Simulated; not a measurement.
# The substitutional impurity Au_Zn in ZnO (P6_3mc) at charge +1, part 2 of 2

Aim: the structure, spin and electronic states of Au_Zn in ZnO (P6_3mc) with charge +1. The model is a cell of 72 host atoms with 1 Zn taken out and 1 Au put in.

Plane-wave PAW DFT, r2SCAN; relaxation and single points of a defect supercell at fixed charge in a uniform background.

So far: The structure; Geometry, r2SCAN.

## 2. Geometry, r2SCAN (continued)

Level of this step: plane-wave PAW DFT, r2SCAN; relaxation of all atoms of a defect supercell at fixed charge in a uniform background; PAW set soft_1.

The steps of the relaxation:

| step | energy less that of the first step (eV) | largest force component (eV/Å) |
| --- | --- | --- |
| 1 | 0.0000 | 3.0940 |
| 2 | -1.8179 | 0.8953 |
| 3 | -2.3712 | 0.6025 |
| 4 | -2.5841 | 0.6377 |
| 5 | -2.7429 | 0.5389 |
| 6 | -2.8396 | 0.3821 |
| 7 | -2.8972 | 0.1585 |
| 8 | -2.8991 | 0.1011 |
| 9 | -2.9009 | 0.0302 |
| 10 | -2.9013 | 0.0077 |

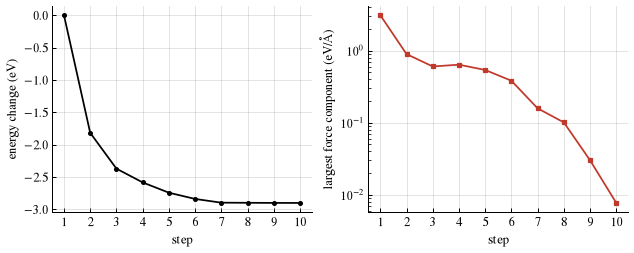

Energy and largest force along the relaxation.

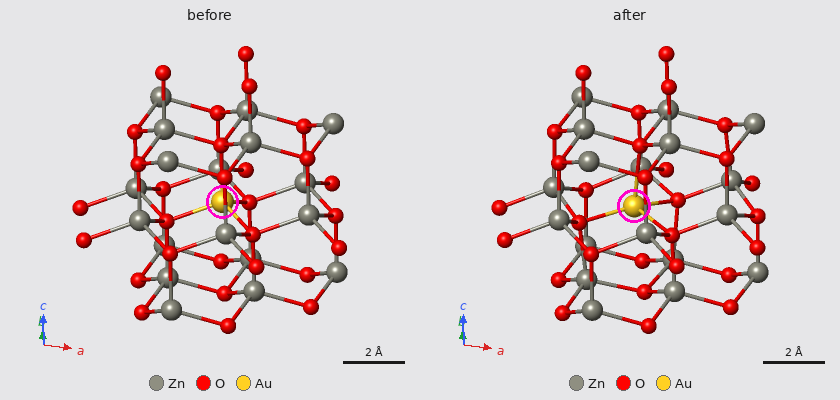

Before and after: the atoms that start within 5 Å of the centre. Au38, which moves most, is ringed if it is among them.

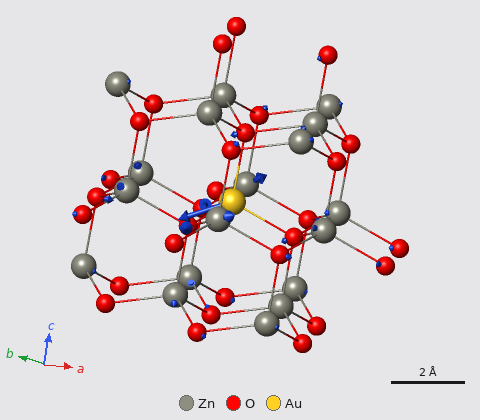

Displacements in the relaxation from the typed sites near the centre, exaggerated, the mean shift taken out; the longest in the cell stands for 0.64 Å.

The atoms that moved most (Å, from the sites as typed, ahead of the random displacement, the mean shift of all atoms taken out):

| atom | dx | dy | dz | length |
| --- | --- | --- | --- | --- |
| Au38 | -0.480 | 0.281 | -0.317 | 0.641 |
| O43 | 0.166 | 0.276 | 0.013 | 0.323 |
| O11 | -0.154 | -0.275 | 0.016 | 0.316 |
| Zn70 | 0.200 | 0.056 | 0.090 | 0.226 |
| Zn6 | 0.052 | -0.195 | 0.090 | 0.221 |
| O19 | 0.118 | -0.067 | 0.000 | 0.135 |
| Zn22 | 0.104 | -0.058 | 0.003 | 0.119 |
| Zn14 | -0.086 | -0.056 | 0.039 | 0.110 |

The largest force component ends at 0.0077 eV/Å, within the tolerance of 0.02 eV/Å. The energy fell by 2.90 eV, counted from the randomly displaced start.

Neighbours of Au38 at the end:

| atom | distance (Å) |
| --- | --- |
| O43 | 1.994 |
| O11 | 1.994 |
| O40 | 2.304 |
| O35 | 2.382 |
| Zn46 | 2.876 |
| Zn14 | 2.883 |
| Zn41 | 2.910 |
| Zn9 | 2.917 |
| O36 | 2.922 |

## 3. Levels and charges at this geometry

Defect states can disperse in a cell of this size, so the energy is taken again at a 2×2×2 shifted mesh, on the relaxed structure. This run also reports how far each state near the gap is spread.

The sampling is now a 2×2×2 shifted mesh.

The input, qp1.point/input.yaml:

```yaml
crystal:
  checkpoint: "../qp1.relax.run"
  host: checkpoint
total_charge: 1
basis:
  ecutwfc: 500
  xc_grid: 2
hamiltonian:
  xc: r2scan
  pseudopotentials: { kind: paw, paw: { folder: soft_1 } }
kpoints:
  mp_grid: { grid: [2, 2, 2], shift: [0.5, 0.5, 0.5] }
scf:
  occupations: { method: fermi_dirac, width: 0.01 }
  max_iter: 100
output:
  forces: true
  eigenvalues: true
  charged_corrections:
    epsilon: [5.3, 5.3, 5.34]
    static_epsilon: [10.07, 10.07, 10.93]
    defect_position: [0.444444, 0.555556, 0.500209]
  eigenstates: { localisation: true }
  populations: true
  band_densities: [{ bands: [v1, v1] }, { bands: [c1, c1] }]
  write_density: true
  write_potential: true
  volumetric_format: npy
  elf: true
checkpoint:
  read: "../qp1.relax.run"
  write: "../qp1.point.run"
  compress: false
  write_wavefunctions: false
  write_every: 100000
```

Started as:

```sh
dft run input.yaml --threads 4 --pin off --max-ram 15073MiB --backend cpu --events-out ev --progress --plain --runs-dir out
```

Numbers of over 12 decimals in the logs are rounded to 6 here.

The program printed:

```text
[...]
crystal.checkpoint: the structure is that of <dir>, a `relax` run, at its step 10: its result, under r2scan at a charge of 1 e; 72 atoms read, 0 with a starting moment; crystal.structure_sha256 for this input is
[...]
Crystal: 72 atoms, lattice volume = 850.248 Å³
Basis set: ecut = 500 eV, 21561 PW (Γ), exchange–correlation on 144×144×160 points (8 copies of the dense FFT grid, shifted against one another)
Bands: 399, of which v1, the nominal top of the filled ones, is band 327 counted from 1 (326 counted from 0)
Symmetry: 1 space group operations
[...]
k-points: 4 of 8 (time reversal used)
[...]
Stability of the state it starts from, as read at its close in the unpolarized treatment: not read negative (Ritz values of 1 − χ₀K, real part plus size of imaginary part, from 1.1 to 1.4, by its mixing steps under no symmetry)
[...]
SCF iter   8: F=-150059.188309 eV  HF=-150059.188309 eV  |F-HF|=1.37e-9  |Δ(HF+E_count)|=   1.06e-7  Δρ=3.42e-6  dr2=8.13e-8  dr2_τ=5.41e-9  ethr=1.53e-11  ⟨swp⟩=8.5  Hψ=11682  notcnv=0
SCF 1 converged in 8 iterations: F = -150059.188309 eV  dr2 = 8.13e-8
[...]
SCF converged after 8 iterations
Free energy (F): -150059.188309 eV
[...]
Internal energy: -150059.188300 eV  (E = F + TS)
E sigma→0 (E₀):  -150059.188304 eV
Entropy (-TS):   -0.000009 eV (-0.000 meV/atom)
Fermi energy:    7.207163 eV
[...]
--- Forces (eV/Å), atoms counted from 1 ---
  atom   1  Zn    -0.00287769     0.00797258     0.01255071
  atom   2  Zn     0.01087731    -0.00643593     0.00529895
  [... 8 atoms left out ...]
  atom  11  O      0.03750106     0.12717733    -0.04606898
  [... 1 atom left out ...]
  atom  13  Zn    -0.00755179     0.00436776     0.00395768
  [... 16 atoms left out ...]
  atom  30  Zn     0.01029670    -0.00005190     0.00845097
  [... 4 atoms left out ...]
  atom  35  O      0.02058671    -0.00488264    -0.01182249
  atom  36  O     -0.00551801    -0.00109492    -0.01431185
  atom  37  Zn    -0.00501831     0.00106366     0.00396065
  atom  38  Au     0.00147915    -0.01900920     0.02100213
  [... 1 atom left out ...]
  atom  40  O     -0.00599057    -0.01012024     0.00321342
  [... 2 atoms left out ...]
  atom  43  O     -0.09166906    -0.10015828    -0.03264026
  [... 18 atoms left out ...]
  atom  62  Zn     0.00252916    -0.01235870     0.01128378
  [... 10 atoms left out ...]
  max |Σ_I F_I| component: 1.02e-2 eV/Å
[...]
F Makov-Payne    = n/a  (the rows are of the electrons' constant alone; dft place-levels tells what screens the charge)
[...]
--- Band table (eV) ---
[...]
[... further k-points left out ...]
--- Löwdin populations: 72 sites ---
  site symbol       q [e]
     0     Zn     10.5114
     1     Zn     10.5128
  [... 8 atoms left out ...]
    10      O      7.1019
  [... 1 atom left out ...]
    12     Zn     10.5093
  [... 16 atoms left out ...]
    29     Zn     10.5062
  [... 4 atoms left out ...]
    34      O      7.1772
    35      O      7.2623
    36     Zn     10.5085
    37     Au     17.9414
  [... 1 atom left out ...]
    39      O      7.1488
  [... 2 atoms left out ...]
    42      O      7.1016
  [... 18 atoms left out ...]
    61     Zn     10.5062
  [... 10 atoms left out ...]
  spilling = 0.008938 (of n_electrons = 654.000000)
--- Band densities, each state counted as filled ---
  window                                       electrons  max residual (eV)  cut levels
  bands: [v1, v1]                               2.000000             1.9e-9           0
  bands: [c1, c1]                               2.000000             7.7e-5           0
```

Elapsed: 3.6 min, on 4 threads of Arm Neoverse V1, shared host; peak memory 7.5 GiB.

Under r2SCAN at a 2×2×2 shifted mesh the largest force component on this structure is 0.13 eV/Å, so it isn't at rest in these settings.

From eigenstates.tsv, first k-point; energies on the run's zero. The participation number counts the atoms that a state is spread over, of 72; bands count from 0.

| spin | band | energy (eV) | occupation | participation | largest share on | share |
| --- | --- | --- | --- | --- | --- | --- |
| both | 321 | 6.702 | 2.00 | 55.6 | O63 | 0.04 |
| both | 322 | 6.730 | 2.00 | 56.0 | O47 | 0.04 |
| both | 323 | 6.743 | 2.00 | 55.6 | O20 | 0.04 |
| both | 324 | 6.786 | 2.00 | 33.1 | Au38 | 0.08 |
| both | 325 | 6.901 | 2.00 | 56.7 | O8 | 0.03 |
| both | 326 | 6.950 | 2.00 | 55.5 | O55 | 0.04 |
| both | 327 | 7.351 | 0.00 | 7.3 | Au38 | 0.32 |
| both | 328 | 9.828 | 0.00 | 69.6 | Au38 | 0.03 |
| both | 329 | 10.628 | 0.00 | 58.7 | Zn46 | 0.03 |
| both | 330 | 10.676 | 0.00 | 59.2 | Au38 | 0.02 |
| both | 331 | 10.936 | 0.00 | 65.8 | Au38 | 0.03 |

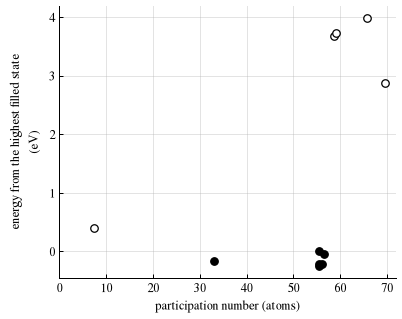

States next to the filling edge at the first k-point: energy against spread. Filled marks are occupied, open marks empty.

Under r2SCAN at the first k-point of a 2×2×2 shifted mesh, the highest filled state is spread over 56 of 72 atoms, and the lowest empty one, 0.40 eV above it, is spread over 7 of 72 atoms.

Valence electrons by atom (Löwdin), nearest atoms first, with the excess over far atoms of the same element, which can also hold differences between inequivalent host sites (the log counts sites from 0):

| atom | distance from the centre (Å) | electrons | excess |
| --- | --- | --- | --- |
| Au38 | 0.64 | 17.941 | - |
| O35 | 1.93 | 7.177 | -0.130 |
| O40 | 1.94 | 7.149 | -0.159 |
| O11 | 2.23 | 7.102 | -0.206 |
| O43 | 2.24 | 7.102 | -0.206 |
| Zn37 | 3.12 | 10.509 | -0.005 |
| Zn30 | 3.17 | 10.506 | -0.007 |
| Zn62 | 3.17 | 10.506 | -0.007 |

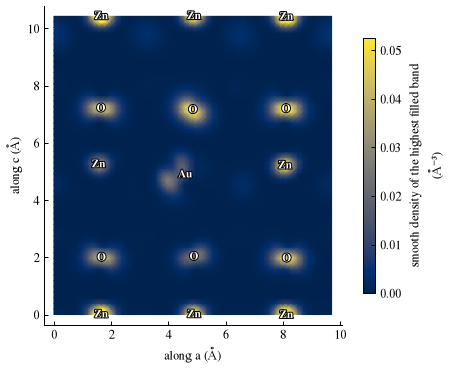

Smooth density of the highest filled band in the ac plane at fractional y = 0.556, through the centre, with atoms of Zn and O and Au within 0.45 Å of it.

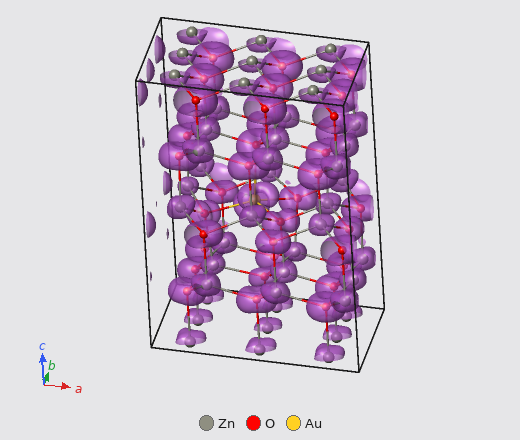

Surface of smooth density of the highest filled band = 0.0074 Å⁻³, which holds about 70 % of the integral of its size.

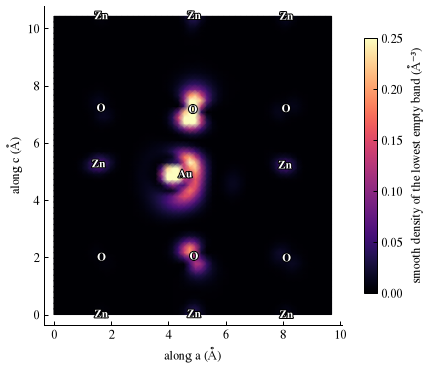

Smooth density of the lowest empty band in the ac plane at fractional y = 0.556, through the centre, with atoms of Zn and O and Au within 0.45 Å of it.

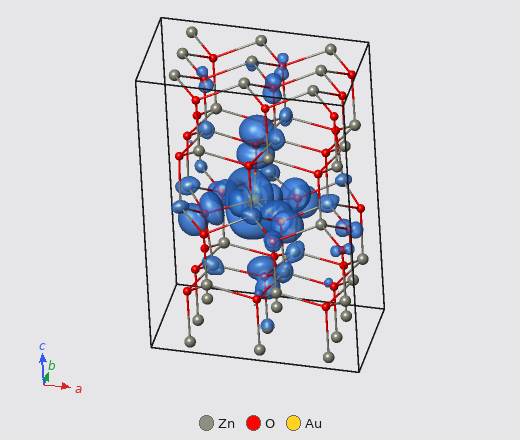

Surface of smooth density of the lowest empty band = 0.017 Å⁻³, which holds about 70 % of the integral of its size.

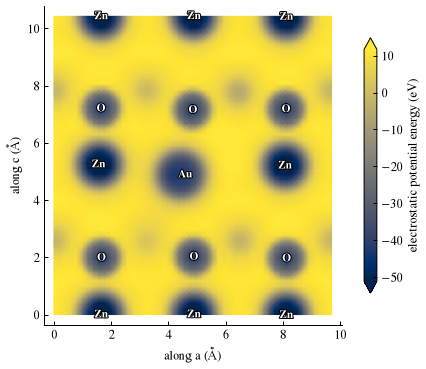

Electrostatic potential energy in the ac plane at fractional y = 0.556, through the centre, with atoms of Zn and O and Au within 0.45 Å of it. With pseudopotentials it is smooth inside the atoms' cores, unlike the true potential.

From the caveats of place-levels on the r2SCAN run of this state at a 2×2×2 shifted mesh, each cut to its opening words:

- charge +1: a band-filling correction moves a carrier to the host's band edge, which changes its energy by -0.005 eV
- charge +1: its displacements don't fall off away from the defect: farther atoms stand 0.027 Å off the host's places

## 4. Results

| Property | Result |
| --- | --- |
| charge | +1 |
| total moment | none, the run has no spin polarisation |
| energy gained in the first finished relaxation of this state as set up | 2.90 eV, from the randomly displaced start |
| largest displacement from the ideal sites | 0.64 Å |
| neighbours of Au38 | O 1.99, O 1.99, O 2.30, O 2.38, Zn 2.88, Zn 2.88, Zn 2.91, Zn 2.92, O 2.92 Å |
| move of Au38 off its site | 0.64 Å |
| highest filled state at the first k-point | spread over 56 of 72 atoms |
| lowest empty state at the first k-point | 0.40 eV above it, spread over 7 of 72 atoms |

At charge +1 the cell relaxes by 2.90 eV from its start (a figure that depends in part on that start) in its first finished relaxation; after the last one (r2SCAN) atoms stand up to 0.64 Å from the ideal sites; at the first k-point the highest filled state is spread over 56 of 72 atoms and the lowest empty one lies 0.40 eV above it. place-levels (r2SCAN) holds charge +1 at 0 μB (lowest) and 2 μB (0.06 eV over the lowest), and puts (+1/0) at -0.05 eV (with band filling) above the valence top, with a gap of 1.23 eV. The energy fell by 2.901 eV from the randomly displaced start; against the sites as typed, Au38 ends farthest off, by 0.64 Å, once the mean shift is taken out. Au38 ends 0.64 Å from where it was put, so the defect's name tells the start alone. Against a neutral run at the same places, place-levels reads the difference in charge as narrow (1.09 Å where it is widest against the cell, wide from 1.46 Å); the carrier so read can be that of either run. Under r2SCAN at a 2×2×2 shifted mesh, the place-levels run that reads this state adds a band-filling term of -0.01 eV, which it does where it finds carriers beyond a band edge of the host. What this leaves open: r2SCAN makes the gap too small and tends to spread out bound carriers; spin–orbit coupling, which can matter with heavy atoms, is left out; force components of up to 0.13 eV/Å remain in a run at the final settings.

[Logs are printed without paths, hosts, clocks, repeated set-up lines and the standing remarks that a program may print on its own settings, such as how far it seeks lower states.]

[Hosts, paths, dates, database ids (printed as entryN), source tags and the programs' standing remarks are cut or masked in the printed files.]

[A defect's name tells the site on which it was built; relaxed atoms can leave that site.]

[For some hosts the program warned that the k-mesh of the response run may be too coarse for force constants and the static dielectric constant; such warnings are not shown here.]
